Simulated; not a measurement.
```yaml
crystal:
  lattice:
    - [3.81233, 0.00000, 0.00000]
    - [0.00000, 3.81233, 0.00000]
    - [0.00000, 0.00000, 3.88574]
  atoms:
    - { symbol: Ce, position: [0.50000, 0.50000, 0.50000] }
    - { symbol: Ag, position: [0.00000, 0.00000, 0.00000] }
```

Space group P4/mmm; computed pressure about −3 GPa in this cell; the SCF solution may not be the lowest one; no Hubbard U on the f states and no spin–orbit coupling; spin-polarised.

Level of theory: Kohn-Sham DFT of a periodic cell, PBE, built-in PAW.

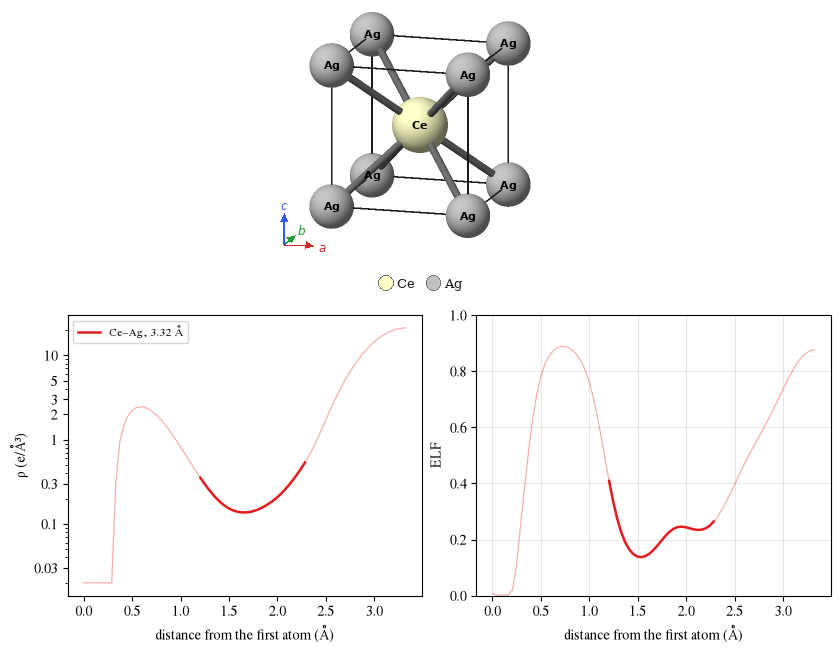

CeAg. Valence pseudo-density and electron localisation function along straight lines between neighbouring atoms. Thin, pale parts lie inside the atomic spheres. The structure is drawn too.

The density is the valence pseudo-density of a PAW calculation; it isn't the true density close to the nuclei.

Question: What can be read from the curves?

Answer: Ce–Ag (3.32 Å): the density is about 0.14 e/Å³ at the midpoint; the ELF is about 0.15 at the midpoint (no localised pair shows between them).

Cost: the PBE single point behind this (2 atoms in its input) took 73 s of wall time on 2 threads of Arm Neoverse V1, with a peak memory of 0.77 GiB. Command: `dft run input.yaml --threads 2 --pin off --max-ram 5120MiB --backend cpu --events-out ev --progress --plain --runs-dir out`. The host was shared, and the program was a development build.
